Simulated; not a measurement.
# LaN: anisotropic transport of holes

LaN, tetragonal, space group P4/nmm (No. 129), with a = 4.359 Å and c = 3.550 Å. The plot compares the c axis with directions perpendicular to it, at 300 K. The bands were computed in Quantum ESPRESSO with LDA on 14 × 14 × 16 k-points. Transport follows from them with one relaxation time τ for all states and with bands that stay as they are when carriers are added.

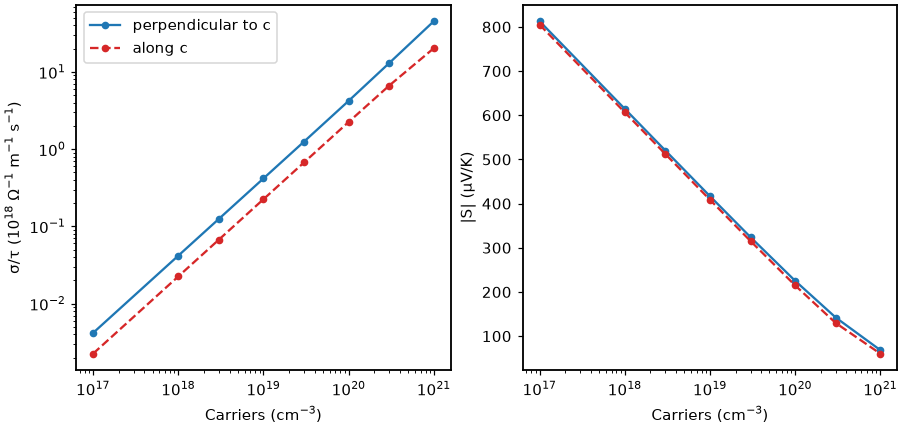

At 10²⁰ holes per cm³ σ/τ is 1.9 times as large perpendicular to c as along it, while |S| differs by 10 µV/K (225 perpendicular to c, 215 along it). That is typical of a band with unequal masses: the masses set the conductivity in each direction, while the Seebeck coefficient depends mainly on where the Fermi level lies. The ratio is that of σ/τ; a relaxation time that depends on direction would change it. LaN normally takes another structure (Fm3̄m).

Wall times in the study that this comes from, which may hold more runs than are used here (Quantum ESPRESSO's pw.x, LDA, LaN, 4 atoms, cutoff 45 Ry), all on 4 MPI ranks of Arm Neoverse V2, shared host:

| run | k-mesh | dense mesh | runs | wall time |
| --- | --- | --- | --- | --- |
| SCF | 4×4×6 | – | 1 | 13 s |
| cell relaxation | 6×6×6 | – | 1 | 3.4 min |
| SCF | 6×6×6 | – | 1 | 21 s |
| states at fixed density | 14×14×16 | 14×14×16 | 1 | 1.7 min |
| bands at fixed density | – | – | 4 | 11 to 44 s each |

Each time is that of one step. Some steps read the files of earlier runs, which need not all be listed here.

[This study's Quantum ESPRESSO runs used version 7.5.]
